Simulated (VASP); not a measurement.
# A single sheet of In3Te4: what the settings do to the work function, part 4 of 5

How far does the level below the vacuum of a single sheet of In3Te4 depend on the numerical settings, and how far on the functional?

VASP 6.6.1, plane waves and PAW; the level of theory is named at each step.

So far, highest filled level below the vacuum (eV): step 2 (the base run) 5.00; step 3 (another mesh, mesh points along a 3, k-mesh 3×3×1) 5.54; step 11 (a lower cutoff, ENCUT 210) 5.00.

### 12. A lower cutoff, ENCUT 280

Level of this step: PBEsol; plane waves and PAW (Te, In) (VASP).

File INCAR:

```
SYSTEM = In3Te4
PREC = Normal
ENCUT = 280
EDIFF = 1E-06
NELM = 120
ISMEAR = 0
SIGMA = 0.05
LREAL = .FALSE.
ALGO = Normal
GGA = PS
NBANDS = 23
LORBIT = 11
LWAVE = .FALSE.
LCHARG = .FALSE.
KPAR = 4
IDIPOL = 3
LDIPOL = .TRUE.
DIPOL = 0.5 0.5 0.5
LVHAR = .TRUE.
LVACPOTAV = .TRUE.
```

File POSCAR:

```
In3Te4
1.0
    4.3405758950      0.0000000000      0.0000000000
   -2.1702879470      3.7590489920      0.0000000000
    0.0000000000      0.0000000000     25.6978597092
Te In
4 3
Direct
    0.6666666670      0.3333333330      0.7081469010
    0.3333333330      0.6666666670      0.5690649370
    0.0000000000      0.0000000000      0.4309350630
    0.6666666670      0.3333333330      0.2918530990
    0.0000000000      0.0000000000      0.6508141500
    0.6666666670      0.3333333330      0.5000000000
    0.3333333330      0.6666666670      0.3491858500
```

File KPOINTS:

```
Automatic mesh
0
Gamma
9 9 1
0 0 0
```

PAW data sets: Te and In (PBE family, release 64).

Command:

```sh
$ mpirun -np 4 vasp_std
```

Log:

```text
[... set-up lines as in an earlier step ...]
 entering main loop
       N       E                     dE             d eps       ncg     rms          rms(c)
DAV:   1     0.145582732750E+03    0.14558E+03   -0.74120E+03   552   0.634E+02
DAV:   2    -0.922099997092E+01   -0.15480E+03   -0.14977E+03   783   0.138E+02
DAV:   3    -0.244076147526E+02   -0.15187E+02   -0.14998E+02   671   0.479E+01
DAV:   4    -0.251011872940E+02   -0.69357E+00   -0.69255E+00   841   0.119E+01
[...]
DAV:  22    -0.247025794011E+02   -0.25845E-05   -0.49538E-08   402   0.757E-04    0.547E-04
DAV:  23    -0.247025808491E+02   -0.14481E-05   -0.28014E-08   388   0.459E-04    0.482E-04
DAV:  24    -0.247025811903E+02   -0.34112E-06   -0.83977E-09   332   0.295E-04
 [... a notice as in an earlier step ...]

   1 F= -.24702581E+02 E0= -.24700501E+02  d E =-.416030E-02
```

Run time: 15 s. Hardware: 4 MPI ranks of Intel Xeon Platinum 8259CL at 2.50GHz (Skylake/Cascade Lake), shared host; peak memory 0.8 GiB.

From OUTCAR (step 12):

```text
  Total       -3.7381233     -3.7381233     -2.9691138     -0.0000000      0.0000000     -0.0000000
  in kB      -14.2837391    -14.2837391    -11.3452778     -0.0000000      0.0000000     -0.0000000
  external PRESSURE =     -13.3042520 kB  Pullay stress =       0.0000000 kB

 POSITION                                       TOTAL-FORCE (eV/Angst)
 -----------------------------------------------------------------------------------
      2.17029      1.25302     18.19786         0.000000     -0.000000     -0.298477
     -0.00000      2.50603     14.62375         0.000000     -0.000000     -0.046673
      0.00000      0.00000     11.07411        -0.000000      0.000000      0.046673
      2.17029      1.25302      7.50000        -0.000000      0.000000      0.298477
      0.00000      0.00000     16.72453         0.000000      0.000000      0.050874
      2.17029      1.25302     12.84893         0.000000      0.000000      0.000000
     -0.00000      2.50603      8.97333         0.000000     -0.000000     -0.050874
 -----------------------------------------------------------------------------------
    total drift:                               -0.000001      0.000000     -0.000000

  FREE ENERGIE OF THE ION-ELECTRON SYSTEM (eV)
  ---------------------------------------------------
  free  energy   TOTEN  =       -24.7025811903 eV

  energy  without entropy=      -24.6984208950  energy(sigma->0) =      -24.70050104

[... 1 part as in an earlier step ...]

[... 2 further parts left out ...]
[key lines of the parts left out:]
E-fermi :   0.2134
```

This step gave:

| Quantity | Value |
| --- | --- |
| electronic cycles | 24 |
| Fermi energy | 0.2134 eV |
| dipole moment | 0, 0, 0 e·Å |
| vacuum levels | 5.213, 5.213 eV |
| work functions of the upper and lower face | 5.000, 5.000 eV |
| highest filled level below the vacuum | 5.000 eV |

Against the base run its depth below the vacuum changes by +0.00 eV and the energy by -0.0 meV an atom.

### 13. Another smearing width, SIGMA 0.02

The width trades sharpness at the Fermi level against the mesh needed.

Changes to INCAR since step 12:

```diff
@@ -2,3 +2,3 @@
 PREC = Normal
-ENCUT = 280
+ENCUT = 350
 EDIFF = 1E-06
@@ -6,3 +6,3 @@
 ISMEAR = 0
-SIGMA = 0.05
+SIGMA = 0.02
 LREAL = .FALSE.
```

POSCAR is that of step 12.

KPOINTS is that of step 12.

Command:

```sh
$ mpirun -np 4 vasp_std
```

Log:

```text
[... set-up lines as in an earlier step ...]
 entering main loop
       N       E                     dE             d eps       ncg     rms          rms(c)
DAV:   1     0.163312691097E+03    0.16331E+03   -0.80994E+03   552   0.750E+02
DAV:   2    -0.670138857453E+01   -0.17001E+03   -0.16367E+03   783   0.147E+02
DAV:   3    -0.243036379550E+02   -0.17602E+02   -0.17416E+02   692   0.521E+01
DAV:   4    -0.250934668816E+02   -0.78983E+00   -0.78879E+00   833   0.128E+01
[...]
DAV:  22    -0.247000997040E+02   -0.25539E-05   -0.61136E-08   430   0.762E-04    0.509E-04
DAV:  23    -0.247001007713E+02   -0.10673E-05   -0.19222E-08   374   0.392E-04    0.332E-04
DAV:  24    -0.247001011230E+02   -0.35173E-06   -0.64352E-09   353   0.229E-04
 [... a notice as in an earlier step ...]

   1 F= -.24700101E+02 E0= -.24699307E+02  d E =-.158895E-02
```

The job ended after 23 s (4 MPI ranks; peak memory 0.98 GiB; 88 s of CPU time).

Parts of OUTCAR (step 13):

```text
  Total       -3.7474306     -3.7474306     -2.9837702     -0.0000000      0.0000000      0.0000000
  in kB      -14.3193033    -14.3193033    -11.4012812     -0.0000000      0.0000000      0.0000000
  external PRESSURE =     -13.3466293 kB  Pullay stress =       0.0000000 kB

 POSITION                                       TOTAL-FORCE (eV/Angst)
 -----------------------------------------------------------------------------------
      2.17029      1.25302     18.19786         0.000000      0.000000     -0.298890
     -0.00000      2.50603     14.62375        -0.000000     -0.000000     -0.046874
      0.00000      0.00000     11.07411         0.000000      0.000000      0.046874
      2.17029      1.25302      7.50000        -0.000000      0.000000      0.298890
      0.00000      0.00000     16.72453        -0.000000     -0.000000      0.051278
      2.17029      1.25302     12.84893         0.000000     -0.000000      0.000000
     -0.00000      2.50603      8.97333         0.000000      0.000000     -0.051278
 -----------------------------------------------------------------------------------
    total drift:                               -0.000001      0.000001     -0.000018

  FREE ENERGIE OF THE ION-ELECTRON SYSTEM (eV)
  ---------------------------------------------------
  free  energy   TOTEN  =       -24.7001011230 eV

  energy  without entropy=      -24.6985121773  energy(sigma->0) =      -24.69930665

[... 2 parts as in an earlier step ...]

[... 1 further part left out ...]
[key lines of the parts left out:]
E-fermi :   0.2203
```

This step gave:

| Item | Value |
| --- | --- |
| Fermi energy | 0.2203 eV |
| work functions of the upper and lower face | 4.993, 4.993 eV |
| highest filled level below the vacuum | 4.993 eV |

Against the base run its depth below the vacuum changes by -0.01 eV and the energy by +0.2 meV an atom.

### 14. Another smearing width, SIGMA 0.4

Changes to INCAR since step 13:

```diff
@@ -6,3 +6,3 @@
 ISMEAR = 0
-SIGMA = 0.02
+SIGMA = 0.4
 LREAL = .FALSE.
```

POSCAR is that of step 13.

KPOINTS is that of step 13.

Command:

```sh
$ mpirun -np 4 vasp_std
```

Log:

```text
[... set-up lines as in an earlier step ...]
 entering main loop
       N       E                     dE             d eps       ncg     rms          rms(c)
DAV:   1     0.163175999607E+03    0.16318E+03   -0.80994E+03   552   0.750E+02
DAV:   2    -0.676049552057E+01   -0.16994E+03   -0.16389E+03   783   0.147E+02
DAV:   3    -0.243719479511E+02   -0.17611E+02   -0.17407E+02   692   0.521E+01
DAV:   4    -0.251638167687E+02   -0.79187E+00   -0.79076E+00   833   0.128E+01
[...]
DAV:  21    -0.247720952865E+02   -0.88800E-05   -0.21628E-07   437   0.218E-03    0.406E-03
DAV:  22    -0.247721042022E+02   -0.89157E-05   -0.49328E-07   416   0.256E-03    0.312E-03
DAV:  23    -0.247721049431E+02   -0.74088E-06   -0.84047E-08   332   0.133E-03
 [... a notice as in an earlier step ...]

   1 F= -.24772105E+02 E0= -.24708388E+02  d E =-.127434E+00
```

Wall time 27 s (4 MPI ranks); peak memory 0.97 GiB.

From OUTCAR (step 14):

```text
  Total       -3.5929027     -3.5929027     -3.0584981     -0.0000000      0.0000000      0.0000000
  in kB      -13.7288368    -13.7288368    -11.6868239     -0.0000000      0.0000000      0.0000000
  external PRESSURE =     -13.0481659 kB  Pullay stress =       0.0000000 kB

 POSITION                                       TOTAL-FORCE (eV/Angst)
 -----------------------------------------------------------------------------------
      2.17029      1.25302     18.19786         0.000000      0.000000     -0.285478
     -0.00000      2.50603     14.62375        -0.000000      0.000000     -0.016186
      0.00000      0.00000     11.07411         0.000000      0.000000      0.016186
      2.17029      1.25302      7.50000         0.000000     -0.000000      0.285478
      0.00000      0.00000     16.72453         0.000000      0.000000      0.008751
      2.17029      1.25302     12.84893        -0.000000      0.000000      0.000000
     -0.00000      2.50603      8.97333        -0.000000      0.000000     -0.008751
 -----------------------------------------------------------------------------------
    total drift:                               -0.000001      0.000001     -0.000018

  FREE ENERGIE OF THE ION-ELECTRON SYSTEM (eV)
  ---------------------------------------------------
  free  energy   TOTEN  =       -24.7721049431 eV

  energy  without entropy=      -24.6446710711  energy(sigma->0) =      -24.70838801

[... 2 parts as in an earlier step ...]

[... 1 further part left out ...]
[key lines of the parts left out:]
E-fermi :   0.1102
```

This step gave:

- electronic cycles: 23
- free energy (TOTEN): -24.77 eV
- energy at zero smearing: -24.71 eV
- Fermi energy: 0.1102 eV
- vacuum levels: 5.204, 5.204 eV
- work functions of the upper and lower face: 5.094, 5.094 eV
- highest filled level below the vacuum: 5.094 eV

Against the base run its depth below the vacuum changes by +0.09 eV and the energy by -1.1 meV an atom.

### 15. Another level, functional LDA, disp none

This step: LDA; plane waves and PAW (Te, In) (VASP 6.6.1).

Beside the numerical settings stands the choice of exchange and correlation.

Changes to INCAR since step 14:

```diff
@@ -6,6 +6,6 @@
 ISMEAR = 0
-SIGMA = 0.4
+SIGMA = 0.05
 LREAL = .FALSE.
 ALGO = Normal
-GGA = PS
+GGA = CA
 NBANDS = 23
```

POSCAR is that of step 14.

KPOINTS is that of step 14.

Command:

```sh
$ mpirun -np 4 vasp_std
```

Log:

```text
[banner, memory and clock lines left out]
running    4 mpi-ranks, on    1 nodes
 distrk:  each k-point on    1 cores,    4 groups
 distr:  one band on    1 cores,    1 groups

 POSCAR found type information on POSCAR TeIn
 POSCAR found :  2 types and       7 ions
 [... a notice as in an earlier step ...]

 LDA part: xc-table for (Slater(with rela. corr.)+CA(PZ))
 , standard interpolation
 POSCAR, INCAR and KPOINTS ok, starting setup
 FFT: planning ... GRIDC
 FFT: planning ... GRID_SOFT
 FFT: planning ... GRID
 WAVECAR not read
 entering main loop
       N       E                     dE             d eps       ncg     rms          rms(c)
DAV:   1     0.162434192241E+03    0.16243E+03   -0.81098E+03   552   0.750E+02
DAV:   2    -0.831396753026E+01   -0.17075E+03   -0.16457E+03   783   0.148E+02
DAV:   3    -0.260169034023E+02   -0.17703E+02   -0.17517E+02   692   0.524E+01
DAV:   4    -0.268180117096E+02   -0.80111E+00   -0.80003E+00   834   0.128E+01
DAV:   5    -0.268346154158E+02   -0.16604E-01   -0.16602E-01   790   0.218E+00    0.877E+00
DAV:   6    -0.265026065101E+02    0.33201E+00   -0.34937E-01   714   0.243E+00    0.556E+00
DAV:   7    -0.264136915729E+02    0.88915E-01   -0.46219E-01   699   0.251E+00    0.131E+00
DAV:   8    -0.264073585218E+02    0.63331E-02   -0.41250E-02   685   0.102E+00    0.723E-01
DAV:   9    -0.264053860274E+02    0.19725E-02   -0.86605E-03   720   0.371E-01    0.468E-01
DAV:  10    -0.264052436167E+02    0.14241E-03   -0.18516E-03   702   0.175E-01    0.145E-01
DAV:  11    -0.264053530615E+02   -0.10944E-03   -0.29730E-04   721   0.101E-01    0.831E-02
DAV:  12    -0.264054654555E+02   -0.11239E-03   -0.10607E-04   667   0.462E-02    0.340E-02
DAV:  13    -0.264055329901E+02   -0.67535E-04   -0.46817E-05   692   0.264E-02    0.113E-02
DAV:  14    -0.264055769139E+02   -0.43924E-04   -0.10582E-05   688   0.117E-02    0.933E-03
DAV:  15    -0.264056533305E+02   -0.76417E-04   -0.82153E-06   557   0.801E-03    0.958E-03
DAV:  16    -0.264056875559E+02   -0.34225E-04   -0.88998E-06   579   0.791E-03    0.710E-03
DAV:  17    -0.264056894275E+02   -0.18716E-05   -0.17250E-07   486   0.185E-03    0.621E-03
DAV:  18    -0.264057268339E+02   -0.37406E-04   -0.46608E-06   614   0.821E-03    0.365E-03
DAV:  19    -0.264057342377E+02   -0.74038E-05   -0.12181E-06   504   0.415E-03    0.505E-03
DAV:  20    -0.264057388241E+02   -0.45864E-05   -0.13080E-07   430   0.177E-03    0.442E-03
DAV:  21    -0.264057505861E+02   -0.11762E-04   -0.10604E-06   448   0.403E-03    0.398E-03
DAV:  22    -0.264057529463E+02   -0.23602E-05   -0.18999E-07   416   0.205E-03    0.477E-03
DAV:  23    -0.264057545501E+02   -0.16038E-05   -0.51709E-08   402   0.864E-04    0.281E-03
DAV:  24    -0.264057547760E+02   -0.22591E-06   -0.12567E-08   318   0.456E-04
 [... a notice as in an earlier step ...]

   1 F= -.26405755E+02 E0= -.26403666E+02  d E =-.417849E-02
```

Elapsed: 20 s, on 4 MPI ranks; peak memory 0.86 GiB; 77 s of CPU time.

From OUTCAR (step 15):

```text
   NELECT =      33.0000    total number of electrons

 E-fermi :   0.0250

 k-point     1 :       0.0000    0.0000    0.0000
  band No.  band energies     occupation
    ...
     12      -0.9071      2.00000
     13      -0.6501      2.00000
     14      -0.6501      2.00000
     15      -0.6264      2.00000
     16      -0.6264      2.00000
     17       0.0732      0.17217
     18       0.9855      0.00000
     19       1.4940      0.00000
     20       1.9002      0.00000
     21       2.9016      0.00000
    ...

  Total       -5.1678140     -5.1678140     -4.1990311     -0.0000000      0.0000000      0.0000000
  in kB      -19.7467287    -19.7467287    -16.0449134     -0.0000000      0.0000000      0.0000000
  external PRESSURE =     -18.5127902 kB  Pullay stress =       0.0000000 kB

 POSITION                                       TOTAL-FORCE (eV/Angst)
 -----------------------------------------------------------------------------------
      2.17029      1.25302     18.19786         0.000000     -0.000000     -0.434587
     -0.00000      2.50603     14.62375        -0.000000     -0.000000     -0.069749
      0.00000      0.00000     11.07411         0.000000      0.000000      0.069749
      2.17029      1.25302      7.50000        -0.000000      0.000000      0.434587
      0.00000      0.00000     16.72453         0.000000     -0.000000      0.092403
      2.17029      1.25302     12.84893         0.000000      0.000000      0.000000
     -0.00000      2.50603      8.97333        -0.000000      0.000000     -0.092403
 -----------------------------------------------------------------------------------
    total drift:                               -0.000001      0.000001     -0.000045

  FREE ENERGIE OF THE ION-ELECTRON SYSTEM (eV)
  ---------------------------------------------------
  free  energy   TOTEN  =       -26.4057547760 eV

  energy  without entropy=      -26.4015762861  energy(sigma->0) =      -26.40366553

 vacuum level on the upper side and lower side of the slab         5.229         5.229

[... 10 parts as in an earlier step ...]

[... 8 further parts left out ...]
```

The PAW data sets were made with PBE, though LDA sets exist; this is a small mismatch.

This step gave:

* electronic cycles: 24
* free energy (TOTEN): -26.41 eV
* energy at zero smearing: -26.40 eV
* Fermi energy: 0.025 eV
* vacuum levels: 5.229, 5.229 eV
* work functions of the upper and lower face: 5.204, 5.204 eV
* highest filled level below the vacuum: 5.204 eV

Force by atom:

```csv
atom,x (eV/Å),y (eV/Å),z (eV/Å),size
Te1,0.000,0.000,-0.435,0.435
Te2,0.000,0.000,-0.070,0.070
Te3,0.000,0.000,0.070,0.070
Te4,0.000,0.000,0.435,0.435
In5,0.000,0.000,0.092,0.092
In6,0.000,0.000,0.000,0.000
In7,0.000,0.000,-0.092,0.092
```

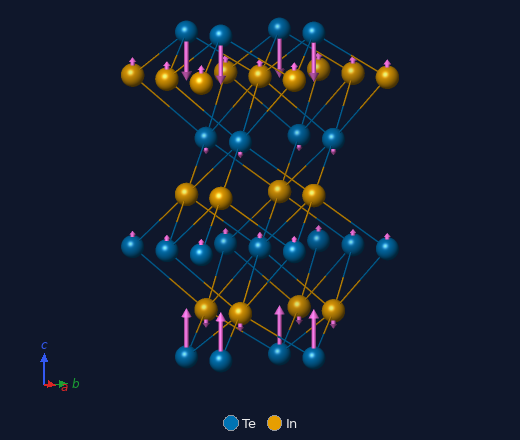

Force as arrows, the longest 0.435 eV/Å. 2×2×1 cells are drawn. Some periodic images of atoms are drawn too.

Against the base run its depth below the vacuum changes by +0.20 eV.

### 16. Another level, functional PBE, disp none

This step: PBE; plane waves and PAW (Te, In) (VASP 6.6.1).

Changes to INCAR since step 15:

```diff
@@ -9,3 +9,3 @@
 ALGO = Normal
-GGA = CA
+GGA = PE
 NBANDS = 23
```

POSCAR is that of step 15.

KPOINTS is that of step 15.

Command:

```sh
$ mpirun -np 4 vasp_std
```

Log:

```text
[banner, memory and clock lines left out]
running    4 mpi-ranks, on    1 nodes
[...]
LDA part: xc-table for (Slater+PW92), standard interpolation
 POSCAR, INCAR and KPOINTS ok, starting setup
[...]
entering main loop
       N       E                     dE             d eps       ncg     rms          rms(c)
DAV:   1     0.165221150382E+03    0.16522E+03   -0.80881E+03   552   0.750E+02
DAV:   2    -0.420464779258E+01   -0.16943E+03   -0.16318E+03   783   0.146E+02
DAV:   3    -0.218165642536E+02   -0.17612E+02   -0.17431E+02   692   0.521E+01
DAV:   4    -0.225885492926E+02   -0.77199E+00   -0.77103E+00   833   0.126E+01
[...]
DAV:  21    -0.222131839862E+02   -0.17154E-05   -0.38851E-08   388   0.794E-04    0.108E-03
DAV:  22    -0.222131870837E+02   -0.30974E-05   -0.82567E-08   430   0.850E-04    0.658E-04
DAV:  23    -0.222131877244E+02   -0.64079E-06   -0.15911E-08   388   0.387E-04
 [... a notice as in an earlier step ...]

   1 F= -.22213188E+02 E0= -.22211043E+02  d E =-.428944E-02
```

Wall time 21 s (4 MPI ranks); peak memory 0.97 GiB; 79 s of CPU time.

Parts of OUTCAR (step 16):

```text
  Total       -0.5097681     -0.5097681     -0.2517489     -0.0000000      0.0000000     -0.0000000
  in kB       -1.9478744     -1.9478744     -0.9619575     -0.0000000      0.0000000     -0.0000000
  external PRESSURE =      -1.6192355 kB  Pullay stress =       0.0000000 kB

 POSITION                                       TOTAL-FORCE (eV/Angst)
 -----------------------------------------------------------------------------------
      2.17029      1.25302     18.19786        -0.000000      0.000000     -0.040305
     -0.00000      2.50603     14.62375        -0.000000     -0.000000     -0.016460
      0.00000      0.00000     11.07411        -0.000000      0.000000      0.016460
      2.17029      1.25302      7.50000         0.000000     -0.000000      0.040305
      0.00000      0.00000     16.72453        -0.000000      0.000000      0.032970
      2.17029      1.25302     12.84893        -0.000000      0.000000      0.000000
     -0.00000      2.50603      8.97333         0.000000      0.000000     -0.032970
 -----------------------------------------------------------------------------------
    total drift:                               -0.000001      0.000001     -0.000018

  FREE ENERGIE OF THE ION-ELECTRON SYSTEM (eV)
  ---------------------------------------------------
  free  energy   TOTEN  =       -22.2131877244 eV

  energy  without entropy=      -22.2088982813  energy(sigma->0) =      -22.21104300

[... 2 parts as in an earlier step ...]

[... 1 further part left out ...]
[key lines of the parts left out:]
E-fermi :   0.3190
```

Against the base run its depth below the vacuum changes by -0.06 eV.

(Part 4 of 5 ends here.)

[Lines on the potential files, build, host, timing and source positions are cut from VASP's logs without a mark.]

[Logs are printed without paths, hosts, clocks, repeated set-up lines and the standing remarks that a program may print on its own settings, such as how far it seeks lower states.]

[Hosts, paths, dates, database ids (printed as entryN), source tags and the programs' standing remarks are cut or masked in the printed files.]

[Runs that stopped without an error message from VASP are left out.]

[In band tables of VASP the shares of atoms and orbitals are scaled to a sum of 1 inside the atoms' spheres.]
